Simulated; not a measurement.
Molecular dynamics, with input and output: WN2H4S2 (part 1 of 2)

System: WN2H4S2.
Method: RKS r2SCAN-d3bj/def2-SVP.

The geometry comes from this level: PBE0-D4/def2-TZVP. Figures and captions count atoms from 1; the log counts them from 0 in places.

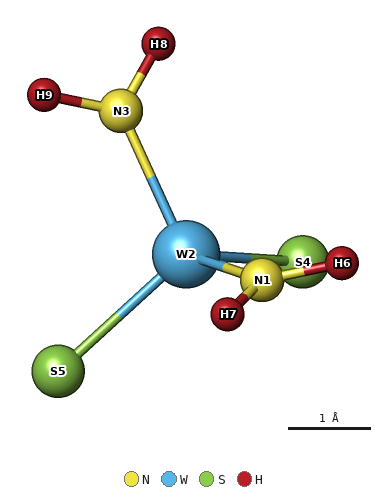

The structure as given in the input (ball-and-stick view, seen at a tilt; atoms are numbered from 1 in the order of the input). Sticks mark near contacts. Bond lengths as drawn: H–N 1.01 Å, N–W 1.93 Å and S–W 2.13 Å.

### Input
```yaml
crystal:
  periodic: [false, false, false]
  atoms:
    - {symbol: N, position_ang: [-1.087458, 1.254349, -0.133632]}
    - {symbol: W, position_ang: [0.221327, -0.102449, -0.555277]}
    - {symbol: N, position_ang: [0.732435, -1.090012, 1.024308]}
    - {symbol: S, position_ang: [-0.672980, -1.470816, -1.919964]}
    - {symbol: S, position_ang: [1.958118, 0.875943, -1.304204]}
    - {symbol: H, position_ang: [-2.083987, 1.106130, -0.173104]}
    - {symbol: H, position_ang: [-0.853880, 2.203271, 0.114529]}
    - {symbol: H, position_ang: [0.278246, -1.936814, 1.329653]}
    - {symbol: H, position_ang: [1.508178, -0.839583, 1.617691]}
basis:
  gaussian: {orbitals: def2-SVP}
hamiltonian: {xc: {name: r2SCAN}, dispersion: d3bj}
md: {timestep: 1 fs, n_steps: 30, ensemble: nve, temperature: 300, initial_velocities: maxwell_boltzmann, seed: 165}
```

Launch command:
```bash
dft run in.yaml --threads 4 --pin off --events-out ev --progress --plain --max-ram 10444MiB
```

### The program's output
```
Warning: the engine holds no damping parameters fitted to this dispersion correction and functional, so the run takes those fitted to r2scan beside the three-body term, which d3bj leaves out (hamiltonian.dispersion, under Limitations)
Functional definition: r2SCAN
  name "r2SCAN"
  cite "Furness, Kaplan, Ning, Perdew & Sun, J. Phys. Chem. Lett. 11, 8208 (2020) doi:10.1021/acs.jpclett.0c02405"
  cite "Furness, Kaplan, Ning, Perdew & Sun, J. Phys. Chem. Lett. 11, 9248 (2020) doi:10.1021/acs.jpclett.0c03077"
  parent r2scan
  parameter k0 = 0.174
  parameter k1 = 0.065
  parameter a1 = 4.9479
  exchange = r2scan_x(k0 = k0, k1 = k1, a1 = a1)
  correlation = r2scan_c
1293 factors; their error is unknown
mean field evaluation 1: about -26523.1806 eV, gradient 7.8e1 eV
mean field evaluation 2: about -26430.8364 eV, gradient 1.9e2 eV
mean field evaluation 4: about -26529.8847 eV, gradient 4.7e1 eV
mean field evaluation 8: about -26535.5141 eV, gradient 1.2e-1 eV
mean field evaluation 16: about -26535.4257 eV, gradient 1.3e-3 eV
mean field -26535.42574207 eV, -975.1589096636 hartree, gradient 3.2e-5 eV, S^2 0.000000; 0 other end points of the search recorded, 0 dependent functions left out
the calculation of the forces begins
reference -26535.42576438 eV, -975.1589104832 hartree; 32, 32 occupied and 84, 84 virtual orbitals, 1293 factors
md step     0: t =     0.00 fs  T =   300.0 K  F+E_penalty+E_count = -26535.51070125 eV  E_kin = 0.271446 eV  conserved = -26535.23925526 eV  (34 SCF iters)
these checks for a lower state are left out or cut short: starts, cluster_reference, orbital_swaps, neighbouring_geometries, increment
1293 factors; their error is unknown
mean field -26535.42190797 eV, -975.1587687628 hartree, gradient 2.7e-5 eV, S^2 0.000000; 0 other end points of the search recorded, 0 dependent functions left out
the calculation of the forces begins
reference -26535.42193029 eV, -975.1587695832 hartree; 32, 32 occupied and 84, 84 virtual orbitals, 1293 factors
md step     1: t =     1.00 fs  T =   295.9 K  F+E_penalty+E_count = -26535.50689093 eV  E_kin = 0.267730 eV  conserved = -26535.23916112 eV  (34 SCF iters, 9 dispersion substeps)
[... from here on the SCF iterations and repeated set-up lines of each step are left out, up to the last step ...]
md step     2: t =     2.00 fs  T =   269.4 K  F+E_penalty+E_count = -26535.48117087 eV  E_kin = 0.243769 eV  conserved = -26535.23740150 eV  (34 SCF iters, 9 dispersion substeps)
md step     3: t =     3.00 fs  T =   246.7 K  F+E_penalty+E_count = -26535.45966220 eV  E_kin = 0.223207 eV  conserved = -26535.23645530 eV  (36 SCF iters, 9 dispersion substeps)
md step     4: t =     4.00 fs  T =   242.9 K  F+E_penalty+E_count = -26535.45704412 eV  E_kin = 0.219745 eV  conserved = -26535.23729876 eV  (34 SCF iters, 9 dispersion substeps)
md step     5: t =     5.00 fs  T =   245.0 K  F+E_penalty+E_count = -26535.46062957 eV  E_kin = 0.221718 eV  conserved = -26535.23891191 eV  (34 SCF iters, 9 dispersion substeps)
md step     6: t =     6.00 fs  T =   230.6 K  F+E_penalty+E_count = -26535.44736344 eV  E_kin = 0.208667 eV  conserved = -26535.23869685 eV  (35 SCF iters, 9 dispersion substeps)
md step     7: t =     7.00 fs  T =   203.5 K  F+E_penalty+E_count = -26535.42081295 eV  E_kin = 0.184147 eV  conserved = -26535.23666611 eV  (34 SCF iters, 9 dispersion substeps)
md step     8: t =     8.00 fs  T =   189.2 K  F+E_penalty+E_count = -26535.40794680 eV  E_kin = 0.171174 eV  conserved = -26535.23677244 eV  (34 SCF iters, 9 dispersion substeps)
md step     9: t =     9.00 fs  T =   187.0 K  F+E_penalty+E_count = -26535.40771314 eV  E_kin = 0.169222 eV  conserved = -26535.23849104 eV  (34 SCF iters, 9 dispersion substeps)
md step    10: t =    10.00 fs  T =   174.9 K  F+E_penalty+E_count = -26535.39677437 eV  E_kin = 0.158260 eV  conserved = -26535.23851429 eV  (35 SCF iters, 9 dispersion substeps)
md step    11: t =    11.00 fs  T =   150.7 K  F+E_penalty+E_count = -26535.37369417 eV  E_kin = 0.136338 eV  conserved = -26535.23735583 eV  (36 SCF iters, 9 dispersion substeps)
md step    12: t =    12.00 fs  T =   131.3 K  F+E_penalty+E_count = -26535.35544869 eV  E_kin = 0.118825 eV  conserved = -26535.23662413 eV  (36 SCF iters, 9 dispersion substeps)
md step    13: t =    13.00 fs  T =   128.3 K  F+E_penalty+E_count = -26535.35315675 eV  E_kin = 0.116086 eV  conserved = -26535.23707031 eV  (36 SCF iters, 9 dispersion substeps)
md step    14: t =    14.00 fs  T =   134.3 K  F+E_penalty+E_count = -26535.35980255 eV  E_kin = 0.121488 eV  conserved = -26535.23831431 eV  (34 SCF iters, 9 dispersion substeps)
md step    15: t =    15.00 fs  T =   132.1 K  F+E_penalty+E_count = -26535.35790403 eV  E_kin = 0.119496 eV  conserved = -26535.23840813 eV  (35 SCF iters, 9 dispersion substeps)
md step    16: t =    16.00 fs  T =   122.0 K  F+E_penalty+E_count = -26535.34731397 eV  E_kin = 0.110393 eV  conserved = -26535.23692118 eV  (34 SCF iters, 9 dispersion substeps)
md step    17: t =    17.00 fs  T =   123.1 K  F+E_penalty+E_count = -26535.34828885 eV  E_kin = 0.111423 eV  conserved = -26535.23686597 eV  (36 SCF iters, 9 dispersion substeps)
md step    18: t =    18.00 fs  T =   136.6 K  F+E_penalty+E_count = -26535.36187406 eV  E_kin = 0.123619 eV  conserved = -26535.23825521 eV  (36 SCF iters, 9 dispersion substeps)
md step    19: t =    19.00 fs  T =   144.2 K  F+E_penalty+E_count = -26535.36897946 eV  E_kin = 0.130520 eV  conserved = -26535.23845930 eV  (35 SCF iters, 9 dispersion substeps)
md step    20: t =    20.00 fs  T =   140.7 K  F+E_penalty+E_count = -26535.36508921 eV  E_kin = 0.127334 eV  conserved = -26535.23775526 eV  (36 SCF iters, 9 dispersion substeps)
md step    21: t =    21.00 fs  T =   135.7 K  F+E_penalty+E_count = -26535.35998613 eV  E_kin = 0.122786 eV  conserved = -26535.23720037 eV  (37 SCF iters, 9 dispersion substeps)
md step    22: t =    22.00 fs  T =   137.8 K  F+E_penalty+E_count = -26535.36197844 eV  E_kin = 0.124698 eV  conserved = -26535.23728087 eV  (37 SCF iters, 9 dispersion substeps)
md step    23: t =    23.00 fs  T =   145.1 K  F+E_penalty+E_count = -26535.36932268 eV  E_kin = 0.131251 eV  conserved = -26535.23807208 eV  (37 SCF iters, 9 dispersion substeps)
md step    24: t =    24.00 fs  T =   146.5 K  F+E_penalty+E_count = -26535.37088085 eV  E_kin = 0.132576 eV  conserved = -26535.23830468 eV  (37 SCF iters, 9 dispersion substeps)
md step    25: t =    25.00 fs  T =   140.3 K  F+E_penalty+E_count = -26535.36428772 eV  E_kin = 0.126982 eV  conserved = -26535.23730549 eV  (38 SCF iters, 9 dispersion substeps)
md step    26: t =    26.00 fs  T =   139.1 K  F+E_penalty+E_count = -26535.36296635 eV  E_kin = 0.125841 eV  conserved = -26535.23712532 eV  (36 SCF iters, 9 dispersion substeps)
md step    27: t =    27.00 fs  T =   145.7 K  F+E_penalty+E_count = -26535.36970882 eV  E_kin = 0.131792 eV  conserved = -26535.23791706 eV  (35 SCF iters, 9 dispersion substeps)
md step    28: t =    28.00 fs  T =   150.6 K  F+E_penalty+E_count = -26535.37422225 eV  E_kin = 0.136278 eV  conserved = -26535.23794446 eV  (36 SCF iters, 9 dispersion substeps)
md step    29: t =    29.00 fs  T =   151.4 K  F+E_penalty+E_count = -26535.37483541 eV  E_kin = 0.137027 eV  conserved = -26535.23780804 eV  (35 SCF iters, 9 dispersion substeps)
these checks for a lower state are left out or cut short: starts, cluster_reference, orbital_swaps, neighbouring_geometries, increment
1293 factors; their error is unknown
mean field -26535.28976798 eV, -975.1539127079 hartree, gradient 1.4e-5 eV, S^2 0.000000; 0 other end points of the search recorded, 0 dependent functions left out
the calculation of the forces begins
reference -26535.28979021 eV, -975.1539135249 hartree; 32, 32 occupied and 84, 84 virtual orbitals, 1293 factors
1293 factors; their error is unknown
mean field evaluation 256: about -26522.9541 eV, gradient 7.8e1 eV
mean field -26535.28976798 eV, -975.1539127079 hartree, gradient 1.7e-5 eV, S^2 0.000000; 1 other end points of the search recorded, 0 dependent functions left out
the calculation of the forces begins
reference -26535.28979021 eV, -975.1539135249 hartree; 32, 32 occupied and 84, 84 virtual orbitals, 1293 factors
md step    30: t =    30.00 fs  T =   150.4 K  F+E_penalty+E_count = -26535.37375336 eV  E_kin = 0.136043 eV  conserved = -26535.23771022 eV  (34 SCF iters, 9 dispersion substeps)
```

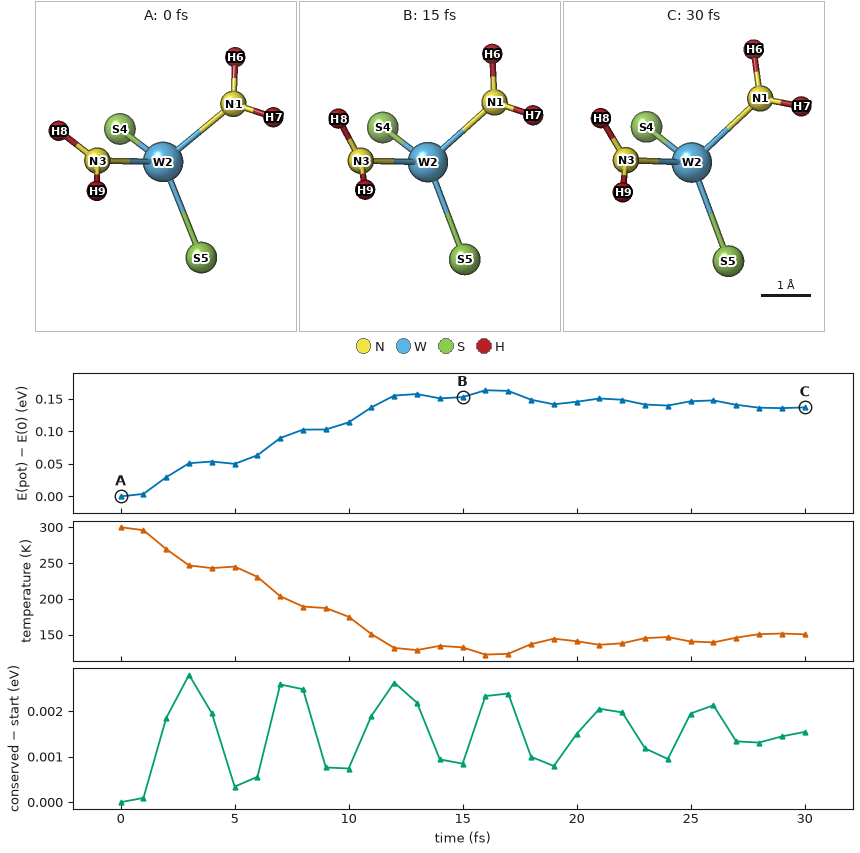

Frames of the molecular dynamics (ball-and-stick, seen at a tilt) above the curves, on which the letters mark them. The trajectory kept here has 31 frames over 30 fs. The temperature starts at 300 K, ranges from 122 to 300 K and averages 140 K over the second half. The potential energy ends 0.137 eV above its first value. The conserved quantity stays within 0.0028 eV. After an unweighted best fit of the last frame on the first, the root-mean-square displacement is 0.18 Å, and H8 has moved furthest (0.39 Å).

```
Total energy: -26535.37377559 eV, -975.1569999306 hartree
Atom 0 at    -1.185712     1.217607    -0.049205 Å, force    -0.107200    -1.464474    -0.442634 eV/Å
Atom 1 at     0.226364    -0.093249    -0.567137 Å, force    -0.634951     0.414741     0.421899 eV/Å
Atom 2 at     0.729957    -1.085108     1.039451 Å, force    -0.413552     0.059396     0.119981 eV/Å
Atom 3 at    -0.715473    -1.510646    -1.925931 Å, force     0.360704     0.483536     0.391302 eV/Å
Atom 4 at     2.031653     0.876264    -1.291131 Å, force    -0.706131    -0.312979     0.161643 eV/Å
Atom 5 at    -2.184534     0.903105     0.006807 Å, force     1.138664     0.513474    -0.127251 eV/Å
Atom 6 at    -1.062006     2.179555     0.246936 Å, force     0.020174     0.132247     0.057225 eV/Å
Atom 7 at     0.039285    -1.641494     1.570806 Å, force     0.453915     0.171776    -0.414664 eV/Å
Atom 8 at     1.549635    -0.887074     1.617608 Å, force    -0.111624     0.002282    -0.167503 eV/Å
Dipole moment:    -0.379403     0.216092     0.958862 e Å
```

### Trajectory as extended XYZ (Å, eV, eV/Å), 22 of the 31 frames kept, from step=0 to step=30
```
9
Properties=species:S:1:pos:R:3:forces:R:3 step=0 time_fs=0.0 energy=-26535.51070 temperature=300.0
N    -1.0875    1.2543   -0.1336    0.1730  -0.1759  -0.0688
W     0.2213   -0.1024   -0.5553   -0.1349   0.0624   0.3384
N     0.7324   -1.0900    1.0243   -0.0593   0.1232  -0.2165
S    -0.6730   -1.4708   -1.9200   -0.2620  -0.4090  -0.4164
S     1.9581    0.8759   -1.3042    0.5209   0.2892  -0.2332
H    -2.0840    1.1061   -0.1731   -0.4403  -0.0270   0.0074
H    -0.8539    2.2033    0.1145    0.0598   0.4191   0.1244
H     0.2782   -1.9368    1.3297   -0.1786  -0.3640   0.1738
H     1.5082   -0.8396    1.6177    0.3215   0.0820   0.2909
9
Properties=species:S:1:pos:R:3:forces:R:3 step=1 time_fs=1.0 energy=-26535.50689 temperature=295.9
N    -1.0855    1.2467   -0.1345   -0.8717  -0.4182  -0.1048
W     0.2214   -0.1012   -0.5552   -0.0752  -0.1918   0.1704
N     0.7329   -1.0907    1.0208   -0.1447  -0.2291   0.0921
S    -0.6749   -1.4730   -1.9209   -0.2288  -0.3511  -0.3589
S     1.9597    0.8751   -1.3034    0.5275   0.3093  -0.2301
H    -2.1029    1.0845   -0.1538    0.5429   0.1995   0.0443
H    -0.8382    2.1868    0.1188    0.0002   0.6147   0.1794
H     0.2493   -1.9241    1.3550    0.0939   0.0757   0.0161
H     1.5077   -0.8268    1.6172    0.1559  -0.0091   0.1914
9
Properties=species:S:1:pos:R:3:forces:R:3 step=3 time_fs=3.0 energy=-26535.45966 temperature=246.7
N    -1.0837    1.2305   -0.1364   -1.6248   0.1003   0.1443
W     0.2214   -0.0988   -0.5550    0.0596  -0.6807  -0.1657
N     0.7336   -1.0929    1.0141   -0.1223  -0.6234   0.7975
S    -0.6790   -1.4775   -1.9230   -0.1541  -0.2239  -0.2329
S     1.9635    0.8736   -1.3019    0.5249   0.3383  -0.2202
H    -2.1190    1.0487   -0.1141    1.3372   0.4589   0.0155
H    -0.8080    2.1706    0.1322   -0.2852   0.1757   0.0688
H     0.1969   -1.8927    1.4046    0.5501   0.6747  -0.2914
H     1.5090   -0.8026    1.6201   -0.2855  -0.2199  -0.1158
9
Properties=species:S:1:pos:R:3:forces:R:3 step=4 time_fs=4.0 energy=-26535.45704 temperature=242.9
N    -1.0844    1.2224   -0.1373   -1.2200   0.6475   0.3186
W     0.2215   -0.0976   -0.5549    0.1341  -0.9041  -0.3261
N     0.7338   -1.0945    1.0115   -0.0390  -0.5265   0.9250
S    -0.6811   -1.4800   -1.9242   -0.1121  -0.1531  -0.1622
S     1.9656    0.8731   -1.3012    0.5109   0.3441  -0.2114
H    -2.1086    1.0370   -0.0939    0.9721   0.4318  -0.0016
H    -0.7962    2.1666    0.1403   -0.4384  -0.2002  -0.0387
H     0.1777   -1.8683    1.4257    0.5609   0.6255  -0.3184
H     1.5066   -0.7932    1.6206   -0.3685  -0.2650  -0.1853
9
Properties=species:S:1:pos:R:3:forces:R:3 step=6 time_fs=6.0 energy=-26535.44736 temperature=230.6
N    -1.0879    1.2078   -0.1383    0.4907   1.4446   0.4171
W     0.2216   -0.0954   -0.5548    0.2780  -1.2981  -0.6204
N     0.7342   -1.0988    1.0081    0.1685   0.0660   0.5239
S    -0.6854   -1.4849   -1.9267   -0.0206  -0.0027  -0.0122
S     1.9702    0.8722   -1.3001    0.4518   0.3361  -0.1832
H    -2.0676    1.0247   -0.0533   -0.8388   0.1040   0.0731
H    -0.7860    2.1505    0.1547   -0.5209  -0.4410  -0.1253
H     0.1539   -1.8041    1.4598    0.0904  -0.0503  -0.0425
H     1.4917   -0.7818    1.6166   -0.0991  -0.1587  -0.0305
```

Cost: a run of the calculation behind this (9 atoms in its input) took 90 s on 4 threads of Arm Neoverse V2. The host was shared, and the program was a development build.
